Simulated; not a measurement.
# SiC: single points about a listed cell, part 2 of 2

A set of self-consistent runs on SiC under moves of single atoms, swapped elements, other functionals, to map its energy surface near the listed cell.

DFT PBE, scalar-relativistic, plane waves, PAW. The steps go on from the part before.

## Step 6: Another functional, on a distorted cell: r2SCAN

What differs from the listed cell: strain xx, yy, zz, yz, xz, xy = +2.9, +2.9, +2.9, +0.0, +0.0, +0.0 %.

input.yaml

```yaml
crystal:
  lattice:
    - [3.1664017937, 0.0, 0.0]
    - [-1.5832008968, 2.742184392, 0.0]
    - [0.0, 0.0, 5.19636072]
  atoms:
    - { symbol: Si, position: [0.3333333333, 0.6666666667, 0.0] }
    - { symbol: Si, position: [0.6666666667, 0.3333333333, 0.5] }
    - { symbol: C, position: [0.3333333333, 0.6666666667, 0.385] }
    - { symbol: C, position: [0.6666666667, 0.3333333333, 0.885] }
basis:
  ecutwfc: 500
kpoints:
  mp_grid: { grid: [12, 12, 6] }
hamiltonian:
  xc: r2scan
scf:
  occupations: { method: gaussian, width: 0.02 }
output:
  forces: true
  stress: true
  eigenvalues: true
  populations: true
```

Launch:

```bash
> dft run input.yaml --threads 1 --pin off --max-ram 1331MiB --backend cpu --events-out ev --progress --plain --runs-dir out
```

Standard output, shortened:

```text
Warning: RAYON_NUM_THREADS=1 ignored (pool sized by the plan → 1); use --threads N
[...]
Pseudopotentials: kind: paw
Pseudopotential: Si, paw, valence charge 4, recommended cutoff 500 eV (meta_gga), Si.paw
Pseudopotential: C, paw, valence charge 4, recommended cutoff 500 eV (meta_gga), C.paw
Functional definition: r2SCAN
[...]
Crystal: 4 atoms, lattice volume = 45.119 Å³
Basis set: ecut = 500 eV, 1123 PW (Γ), exchange–correlation on 96×96×160 points (64 copies of the dense FFT grid, shifted against one another)
Bands: 12, of which v1, the nominal top of the filled ones, is band 8 counted from 1 (7 counted from 0)
Symmetry: 12 space group operations
Space group: P63mc (ITA 186), of the structure as read, at distance tolerance 3.6e-5 Å
k-points: 76 of 864 (time reversal used)
[...]
SCF converged after 6 iterations
Free energy (F): -1782.408733 eV
[...]
E sigma→0 (E₀):  -1782.408733 eV
Fermi energy:    10.029551 eV
[...]
--- Forces (eV/Å), atoms counted from 1 ---
  atom   1  Si     0.00000000    -0.00000000     0.64409555
  atom   2  Si    -0.00000000     0.00000000     0.64409555
  atom   3  C      0.00000000    -0.00000000    -0.64414941
  atom   4  C     -0.00000000     0.00000000    -0.64414941
[...]
--- Stress (GPa, compression-positive) ---
      -16.183562      -0.000000       0.000000
       -0.000000     -16.183562       0.000000
        0.000000       0.000000     -17.224831
  P = ⅓ Tr σ = -16.5307 GPa (-165.307 kbar)
--- Band table (eV; the first three rows and the last of 76) ---
  k-point 0: bands = ["-7.2157", "-3.9703", "0.1235", "7.0214", "7.0214", "8.3194", "8.3194", "8.6216", "12.9939", "14.1837", "15.1044", "15.1044"]
[...]
--- Löwdin populations: 4 sites ---
  site symbol       q [e]
     0     Si      2.9350
     1     Si      2.9350
     2      C      4.9841
     3      C      4.9841
  spilling = 0.010117 (of n_electrons = 16.000000)
```

It took 35 s on 1 thread of an x86-64 CPU, shared host; peak memory 0.46 GiB.

Per atom:

```
atom  Löwdin electrons
 Si1              2.93
 Si2              2.93
  C3              4.98
  C4              4.98
```

The Löwdin counts miss 0.16 of the 16 electrons, which the atomic orbitals do not span, so they are no charges.

## Step 7: Substitution of an element, cell strained: C → Ge, first probe

What differs from the listed cell: Ge takes all sites of C, and lengths are scaled by 1.141 as a first guess of the size; strain xx, yy, zz, yz, xz, xy = +2.1, +2.1, +2.1, +0.0, +0.0, +0.0 %.

input.yaml

```yaml
crystal:
  lattice:
    - [3.5850603486, 0.0, 0.0]
    - [-1.7925301743, 3.1047533361, 0.0]
    - [0.0, 0.0, 5.8834184631]
  atoms:
    - { symbol: Si, position: [0.3333333333, 0.6666666667, 0.0] }
    - { symbol: Si, position: [0.6666666667, 0.3333333333, 0.5] }
    - { symbol: Ge, position: [0.3333333333, 0.6666666667, 0.385] }
    - { symbol: Ge, position: [0.6666666667, 0.3333333333, 0.885] }
basis:
  ecutwfc: 420
kpoints:
  mp_grid: { grid: [6, 6, 4] }
hamiltonian:
  xc: pbe
scf:
  occupations: { method: gaussian, width: 0.1 }
output:
  forces: true
  stress: true
  eigenvalues: true
```

Launch:

```bash
> dft run input.yaml --threads 1 --pin off --max-ram 1331MiB --backend cpu --events-out ev --progress --plain --runs-dir out
```

Standard output, shortened:

```text
[...]
SCF converged after 7 iterations
Free energy (F): -9859.127403 eV
[...]
E sigma→0 (E₀):  -9859.126467 eV
Entropy (-TS):   -0.001872 eV (-0.468 meV/atom)
Fermi energy:    11.210711 eV
[...]
--- Forces (eV/Å), atoms counted from 1 ---
  atom   1  Si     0.00000000    -0.00000000     1.12087994
  atom   2  Si     0.00000000     0.00000000     1.12087994
  atom   3  Ge     0.00000000    -0.00000000    -1.12088537
  atom   4  Ge     0.00000000     0.00000000    -1.12088537
[...]
--- Stress (GPa, compression-positive) ---
       44.557964      -0.000000      -0.000000
       -0.000000      44.557964       0.000000
       -0.000000       0.000000      34.687903
  P = ⅓ Tr σ = 41.2679 GPa (412.679 kbar)
--- Band table (eV; the first three rows and the last of 21) ---
  k-point 0: bands = ["-13.6295", "-13.6295", "-13.6248", "-13.6242", "-13.6242", "-13.6217", "-13.5689", "-13.5689", "-13.5559", "-13.5559", "-3.5253", "-0.7027", "2.5271", "9.2277", "9.2277", "11.2182", "11.2182", "11.3691", "12.4549", "13.2991", "13.2991", "13.7028"]
[...]
```

Wall time 9.9 s (1 thread of an x86-64 CPU, shared host); peak memory 0.36 GiB.

## Step 8: One element swapped, cell strained: C → Ge

Changes to input.yaml since step 7:

```diff
@@ -13,3 +13,3 @@
 kpoints:
-  mp_grid: { grid: [6, 6, 4] }
+  mp_grid: { grid: [15, 15, 8] }
 hamiltonian:
@@ -22 +22,2 @@
   eigenvalues: true
+  populations: true
```

Launch:

```bash
> dft run input.yaml --threads 1 --pin off --max-ram 1331MiB --backend cpu --events-out ev --progress --plain --runs-dir out
```

Standard output, shortened:

```text
Warning: RAYON_NUM_THREADS=1 ignored (pool sized by the plan → 1); use --threads N
[...]
[... 2 set-up lines as earlier in the session ...]
Pseudopotential: Ge, paw, valence charge 14, recommended cutoff 420 eV (normal), Ge.paw
[... 1 set-up line as earlier in the session ...]
[...]
Crystal: 4 atoms, lattice volume = 65.487 Å³
Basis set: ecut = 420 eV, 1285 PW (Γ), exchange–correlation on 48×48×80 points (8 copies of the dense FFT grid, shifted against one another)
Bands: 22, of which v1, the nominal top of the filled ones, is band 18 counted from 1 (17 counted from 0)
[... 1 set-up line as earlier in the session ...]
Space group: P63mc (ITA 186), of the structure as read, at distance tolerance 4.0e-5 Å
k-points: 135 of 1800 (time reversal used)
[...]
SCF converged after 8 iterations
Free energy (F): -9859.158890 eV
[...]
E sigma→0 (E₀):  -9859.158475 eV
Entropy (-TS):   -0.000829 eV (-0.207 meV/atom)
Fermi energy:    11.206242 eV
[...]
--- Forces (eV/Å), atoms counted from 1 ---
  atom   1  Si    -0.00000000    -0.00000000     1.15543070
  atom   2  Si     0.00000000     0.00000000     1.15543070
  atom   3  Ge    -0.00000000    -0.00000000    -1.15542703
  atom   4  Ge    -0.00000000     0.00000000    -1.15542703
[...]
--- Stress (GPa, compression-positive) ---
       44.232167      -0.000000      -0.000000
       -0.000000      44.232167       0.000000
       -0.000000       0.000000      35.438590
  P = ⅓ Tr σ = 41.3010 GPa (413.010 kbar)
--- Band table (eV; the first three rows and the last of 135) ---
[... band rows left out ...]
[...]
--- Löwdin populations: 4 sites ---
  site symbol       q [e]
     0     Si      3.8361
     1     Si      3.8361
     2     Ge     14.0957
     3     Ge     14.0957
  spilling = 0.003789 (of n_electrons = 36.000000)
```

It took 55 s on 1 thread of an x86-64 CPU, shared host; peak memory 0.48 GiB.

Per atom:

```
atom  Löwdin electrons
 Si1              3.84
 Si2              3.84
 Ge3             14.10
 Ge4             14.10
```

## Step 9: One atom moved

Against the listed cell: atom 3 (C) moved by 0.04 Å.

input.yaml

```yaml
crystal:
  lattice:
    - [3.0759982064, 0.0, 0.0]
    - [-1.5379991032, 2.6638925888, 0.0]
    - [0.0, 0.0, 5.048]
  atoms:
    - { symbol: Si, position: [0.3333333333, 0.6666666667, 0.0] }
    - { symbol: Si, position: [0.6666666667, 0.3333333333, 0.5] }
    - { symbol: C, position: [0.3442278067, 0.675991367, 0.3786113312] }
    - { symbol: C, position: [0.6666666667, 0.3333333333, 0.885] }
basis:
  ecutwfc: 420
kpoints:
  mp_grid: { grid: [12, 12, 6] }
hamiltonian:
  xc: pbe
scf:
  occupations: { method: gaussian, width: 0.02 }
output:
  forces: true
  stress: true
  eigenvalues: true
```

Launch:

```bash
> dft run input.yaml --threads 1 --pin off --max-ram 1331MiB --backend cpu --events-out ev --progress --plain --runs-dir out
```

Standard output, shortened:

```text
Warning: RAYON_NUM_THREADS=1 ignored (pool sized by the plan → 1); use --threads N
[...]
[... 4 set-up lines as earlier in the session ...]
[...]
Crystal: 4 atoms, lattice volume = 41.364 Å³
Basis set: ecut = 420 eV, 785 PW (Γ), exchange–correlation on 48×48×72 points (8 copies of the dense FFT grid, shifted against one another)
Bands: 12, of which v1, the nominal top of the filled ones, is band 8 counted from 1 (7 counted from 0)
Symmetry: 1 space group operations
Space group: P1 (ITA 1), of the structure as read, at distance tolerance 3.5e-5 Å
k-points: 436 of 864 (time reversal used)
[...]
SCF iter   1: F=—  HF=-1774.269428 eV  |F-HF|=—  |Δ(HF+E_count)|=         —  Δρ=2.48e-3  dr2=2.72e-3  ethr=1.77e-3  ⟨swp⟩=5.9  Hψ=36429  notcnv=0
[...]
SCF iter   6: F=-1774.269412 eV  HF=-1774.269412 eV  |F-HF|=1.34e-8  |Δ(HF+E_count)|=   3.43e-7  Δρ=7.57e-6  dr2=2.70e-8  ethr=6.25e-10  ⟨swp⟩=5.9  Hψ=26718  notcnv=0
[...]
SCF converged after 6 iterations
Free energy (F): -1774.269412 eV
[...]
E sigma→0 (E₀):  -1774.269412 eV
Fermi energy:    10.873200 eV
[...]
--- Forces (eV/Å), atoms counted from 1 ---
  atom   1  Si     0.04002922     0.05236707     0.52983553
  atom   2  Si     0.31526320     0.45112397     0.49138059
  atom   3  C     -0.35626167    -0.50549387    -0.06498869
  atom   4  C      0.00096910     0.00200307    -0.95620891
[...]
--- Stress (GPa, compression-positive) ---
        3.784306      -0.717827       0.376020
       -0.717827       5.748899       0.573206
        0.376020       0.573206       1.455702
  P = ⅓ Tr σ = 3.6630 GPa (36.630 kbar)
--- Band table (eV; the first three rows and the last of 436) ---
  k-point 0: bands = ["-5.9412", "-2.4158", "1.0367", "8.1846", "8.3219", "9.5109", "9.5825", "9.7089", "14.4113", "15.7962", "16.2896", "16.2992"]
[...]
```

Wall time 57 s (1 thread of an x86-64 CPU, shared host); peak memory 0.55 GiB.

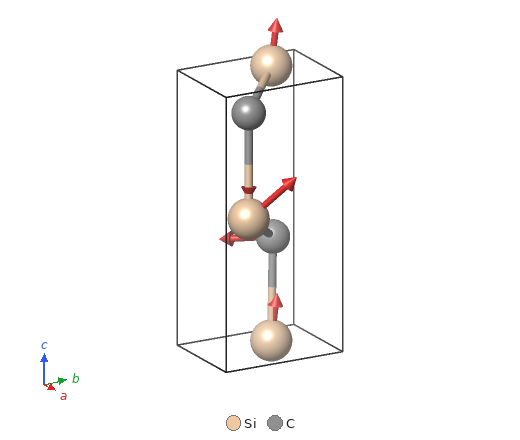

The distorted cell with the forces as red arrows; the longest stands for 0.96 eV/Å.

## Step 10: All points side by side

This closing draws on all 2 parts.

```
step                                             case  energy (meV/atom)  pressure (GPa)  largest force (eV/Å)  gap on the mesh (eV)
   2                 functional and cell changed: LDA                n/a            26.6                  1.23                  1.27
   4      one element swapped, cell strained: Si → Pb                n/a            79.5                  4.89                  0.28
   6  another functional, on a distorted cell: r2SCAN                n/a           -16.5                  0.64                  2.82
   8       one element swapped, cell strained: C → Ge                n/a            41.3                  1.16                  0.00
   9                                   one atom moved               +0.0             3.7                  0.96                  2.33
```

Energies are counted from step 9, with the smearing taken to zero. Other atoms or functionals have another zero of energy (n/a). A gap of 0.00 means none on the mesh at this level.

In words: Spin-orbit coupling is left out, which matters for the bands of Pb.

The gaps are Kohn-Sham values of a semilocal functional, not quasiparticle or optical gaps. Such gaps usually fall short of the measured ones; spin-orbit coupling, left out here, narrows gaps with Pb, so the two errors partly cancel.
